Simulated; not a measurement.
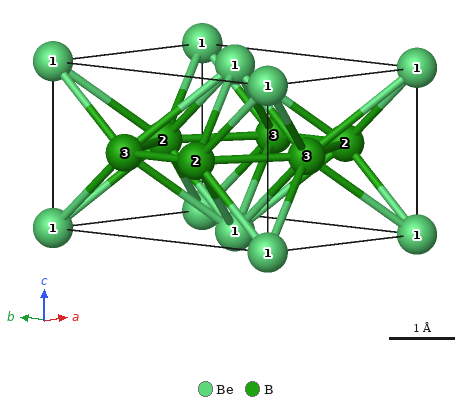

**Figure 1.** The structure as given in the input (ball-and-stick view of the cell 2 times as large as that of the calculation, set on its symmetry axes, seen at an oblique angle; atoms are numbered from 1 in the order of the input).

# BeB2: single-point calculation

System: BeB2 (Cmmm, 3 atoms in the cell).
Method: DFT PBE+D3(BJ), scalar-relativistic, plane waves, PAW, no spin polarisation.

The structure derives from a Materials Project entry. Figures and captions count atoms from 1; the log counts them from 0 in places.

Input
```yaml
crystal:
  lattice:
    - [3.3311551699, 0.0, 0.0]
    - [-1.6655775849, 2.3313654151, 0.0]
    - [0.0, 0.0, 2.613779851]
  atoms:
    - { symbol: Be, position: [0.0, 0.0, 0.0] }
    - { symbol: B, position: [0.3333333333, 0.6666666667, 0.5] }
    - { symbol: B, position: [0.6666666667, 0.3333333333, 0.5] }
basis:
  ecutwfc: 520.0
kpoints:
  mp_grid: { grid: [15, 15, 14] }
hamiltonian:
  xc: pbe
  dispersion: d3bj
scf:
  occupations: { method: gaussian, width: 0.15 }
output:
  forces: true
  stress: true
  eigenvalues: true
  write_density: true
  write_potential: true
  elf: true
  volumetric_format: npy
```

Run as:
```bash
dft run input.yaml --threads 1 --pin off --max-ram 2048MiB --backend cpu --events-out ev --progress --plain --runs-dir out
```

Output
```
Engine: dft, aarch64-unknown-linux-gnu
Pseudopotentials: kind: paw
Pseudopotential: Be, paw, valence charge 2, recommended cutoff 420 eV (normal), Be.paw
Pseudopotential: B, paw, valence charge 3, recommended cutoff 420 eV (normal), B.paw
Functional definition: PBE
  parameter kappa = 0.804
  parameter beta = 0.06672455060314922
  exchange = pbe_x(kappa = kappa, mu = beta*pi^2/3)
  correlation = pbe_c(beta = beta)
Crystal: 3 atoms, lattice volume = 20.299 Å³
Basis set: ecut = 520 eV, 547 PW (Γ), exchange–correlation on 50×48×40 points (8 copies of the dense FFT grid, shifted against one another)
Bands: 8, of which v1, the nominal top of the filled ones, is band 4 counted from 1 (3 counted from 0)
Symmetry: 8 space group operations
Space group: Cmmm (ITA 65), of the structure as read, at distance tolerance 2.7e-5 Å
k-points: 512 of 3150
Non-local potential: Be, projectors of the file, l = 0: 2, l = 1: 2, l = 2: 1
Non-local potential: B, projectors of the file, l = 0: 2, l = 1: 2, l = 2: 1
PAW form: soft (Blöchl's): semilocal exchange-correlation on the pseudo side does not see the compensation charge
PAW one-centre angular grid: Be, 110 points (default); XC on 64 Gauss nodes
PAW one-centre angular grid: B, 110 points (default); XC on 64 Gauss nodes
Initial density: superposition of atomic densities (neutral atoms: chi_scale 0, normalization atom), corrected by the library's trained network
Initial wavefunctions: pseudopotential atomic-orbital guess
Functional: x = pbe(κ = 0.804, μ = 0.2195149727645171), c = pbe(β = 0.06672455060314922)
SCF iter   1: F=—  HF=-404.050287 eV  |F-HF|=—  |Δ(HF+E_count)|=         —  Δρ=3.64e-3  dr2=2.45e-3  ethr=1.77e-3  ⟨swp⟩=5.1  Hψ=29525  notcnv=0
preconditioner: auto → none  [metal: Δε(μ)=0.012 eV  Ē_g=12.421 eV  σ=0.150 eV  W_gap=0.04  n_scr=4 (ndim 8)  ℏωp=23.3 eV  f_vac=0.000  D(μ)=0.54/eV (n_scr^D=0)  sad-step TF]
SCF iter   2: F=—  HF=-404.050011 eV  |F-HF|=—  |Δ(HF+E_count)|=   2.76e-4  Δρ=2.03e-3  dr2=7.31e-4  ethr=3.06e-5  ⟨swp⟩=1.0  Hψ=8203  notcnv=0
SCF iter   3: F=—  HF=-404.049891 eV  |F-HF|=—  |Δ(HF+E_count)|=   1.20e-4  Δρ=2.11e-4  dr2=1.24e-5  ethr=9.14e-6  ⟨swp⟩=2.1  Hψ=5969  notcnv=0
SCF iter   4: F=—  HF=-404.049874 eV  |F-HF|=—  |Δ(HF+E_count)|=   1.71e-5  Δρ=3.31e-5  dr2=1.62e-7  ethr=1.55e-7  ⟨swp⟩=2.7  Hψ=6176  notcnv=0
iter 5 did not close the SCF: its close was put off for the readings that it lacked (scf_convergence_deferred on its scf_iter line)
SCF iter   5: F=-404.049874 eV  HF=-404.049874 eV  |F-HF|=3.62e-9  |Δ(HF+E_count)|=   1.51e-8  Δρ=6.98e-6  dr2=8.25e-9  ethr=2.02e-9  ⟨swp⟩=2.3  Hψ=5979  notcnv=0
SCF iter   6: F=-404.049874 eV  HF=-404.049874 eV  |F-HF|=1.33e-10  |Δ(HF+E_count)|=  8.81e-10  Δρ=1.00e-6  dr2=2.27e-10  ethr=1.03e-10  ⟨swp⟩=4.7  Hψ=19887  notcnv=0
SCF 1 converged in 6 iterations: F = -404.049874 eV  dr2 = 2.27e-10
  greatest PAW one-centre occupation: 0.543 electrons in one spin orbital (limit 2), on the B atom at site 2 (counted from 0), in its partial waves of l = 0
```

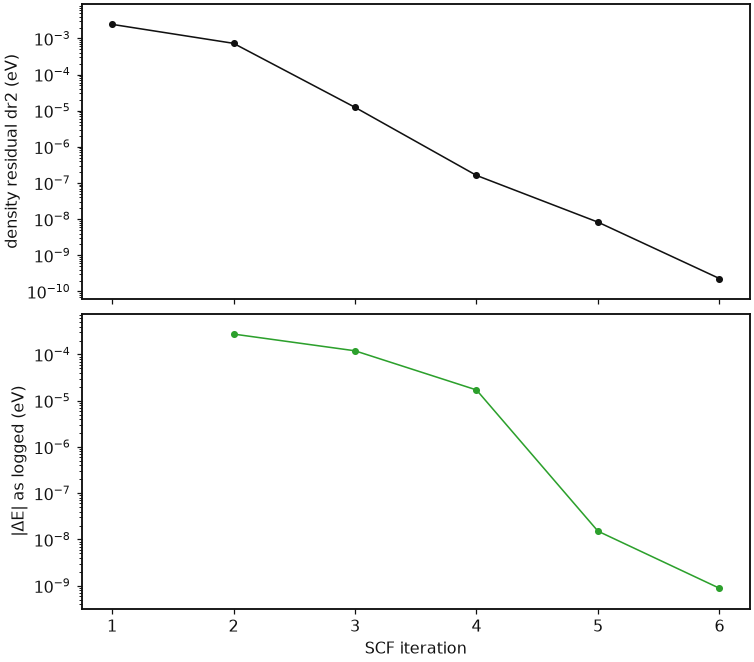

**Figure 2.** Convergence of the self-consistent field: density residual dr2 and size of the energy change against the SCF iteration. The residual falls at every step.

```
SCF converged after 6 iterations
Free energy (F): -404.049874 eV
Harris-Foulkes:  -404.049874 eV  (|F-HF|=1.33e-10)
Internal energy: -404.043766 eV  (E = F + TS)
E sigma→0 (E₀):  -404.046820 eV
Entropy (-TS):   -0.006108 eV (-2.036 meV/atom)
Fermi energy:    10.532114 eV
--- Per-component energies (eV) ---
  E_band       = 33.530403
  E_kinetic    = 121.680736
  E_local      = -30.374303  (includes V_loc(G=0)·N_el)
  E_nonlocal   = 27.873191
  E_hartree    = 9.883426
  E_xc         = -85.185251
  E_vxc        = -98.624026  (∫ρ·V_xc dr)
  E_paw        = -216.781564  (= ΣΔE_a)
  E_vpaw       = -6.792111  (= ΣTr[D̂ρ^β])
  E_aug_tail   = -0.000004  (compensation charges beyond the density's cutoff)
  E_ewald      = -230.312137
  E_disp       = -0.827859  (pairwise vdW)
  E_smearing   = -0.006108  (= −TS)
  E_closure    = 0.000000  (closes the sum)
  Σ components = -404.049874   (vs F -404.049874, Δ=0.00e0)
--- Forces (eV/Å), atoms counted from 1 ---
  atom   1  Be    -0.00000000     0.00000000     0.00000000
  atom   2  B     -0.00000000    -1.67072995     0.00000000
  atom   3  B      0.00000000     1.67072995     0.00000000
  max |Σ_I F_I| component: 4.44e-16 eV/Å
--- Stress (GPa, compression-positive) ---
      -55.646225       0.000000       0.000000
        0.000000      56.603911       0.000000
        0.000000       0.000000      12.160354
  P = ⅓ Tr σ = 4.3727 GPa (43.727 kbar)
--- Band table (eV; the first three rows and the last of 512) ---
  k-point 0: bands = ["-4.6693", "9.1336", "9.3458", "10.0271", "11.7294", "11.9598", "18.7156", "20.6353"]
  k-point 1: bands = ["-4.5850", "9.2006", "9.3500", "9.4142", "11.8326", "12.0462", "19.5619", "20.5108"]
  k-point 2: bands = ["-4.3333", "7.8955", "9.3953", "9.5173", "12.1415", "12.3030", "20.1589", "21.5982"]
  k-point 511: bands = ["0.6911", "3.3988", "5.2947", "6.9837", "8.6527", "14.0618", "20.6443", "21.5602"]
```

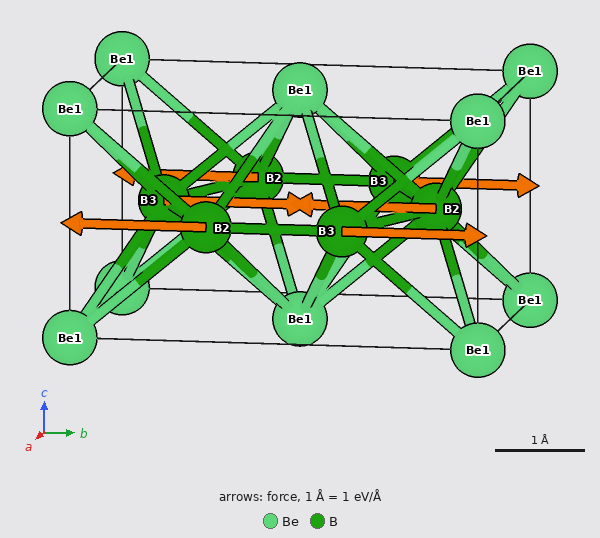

**Figure 3.** Forces on the atoms as orange arrows (ball-and-stick view of the cell 2 times as large as that of the calculation, set on its symmetry axes, seen slightly off an axis; atoms are numbered from 1 in the order of the input). The largest act on B2, B3 (1.67 eV/Å). The geometry is not a stationary point of this energy.

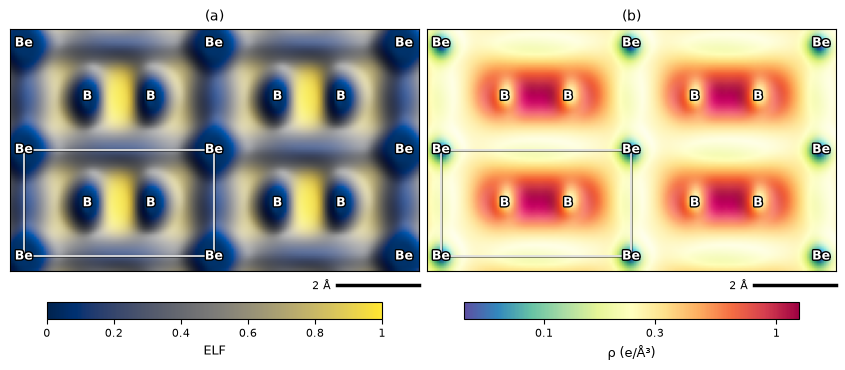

**Figure 4.** (a) ELF; (b) valence charge density (pseudo) on the (100) plane of the conventional cell. Atoms in the plane: Be and B. B–B (1.55 Å): ρ is about 1.2 e/Å³ halfway, a local maximum along the line; the ELF peaks at about 0.95 between the atoms (a covalent bond). Be–B (2.03 Å): the density is about 0.4 e/Å³ at the midpoint; the ELF is about 0.70 at the midpoint. Away from the nuclei the density in this plane falls to 0.2 e/Å³ at its lowest. Core electrons are frozen (PAW), so the fields are smoothed inside the atomic spheres.

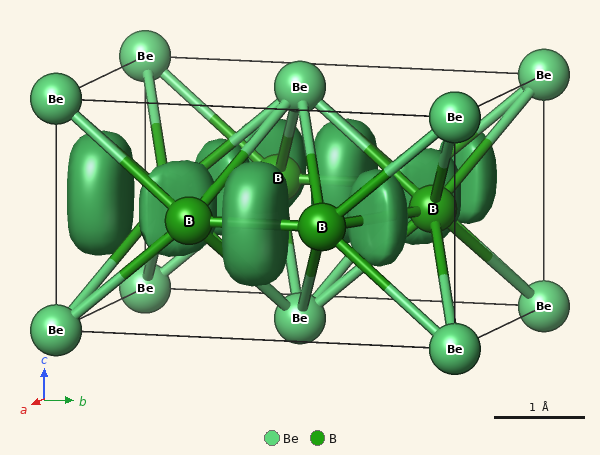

**Figure 5.** Isosurface of the ELF at 0.75 (green), seen slightly off an axis. Only the valence region is drawn (cores and ρ < 0.01 e/Å³ removed). Sticks mark near contacts. The outline is the cell set on symmetry axes. Along the contacts the grid gives the following. B–B (1.55 Å): the ELF peaks at about 0.95 between the atoms (localised, shared-pair bonding). Be–B (2.03 Å): the ELF is about 0.70 at the midpoint.

Results in brief

| quantity | value |
| --- | --- |
| outcome | converged |
| space group (tolerance 0.01 Å) | Cmmm (65) |
| electrons treated | 8 |
| free energy | −404.0499 eV |
| Fermi energy | 10.532 eV |
| gap on the k-point mesh | none (metallic) |
| pressure | 4.37 GPa |
| largest force (length of the vector) | 1.671 eV/Å |
| hardware | 1 thread of Arm Neoverse V2, 24 GiB of memory available, shared host |
| wall time | 7.6 s |
| peak memory | 0.38 GiB |
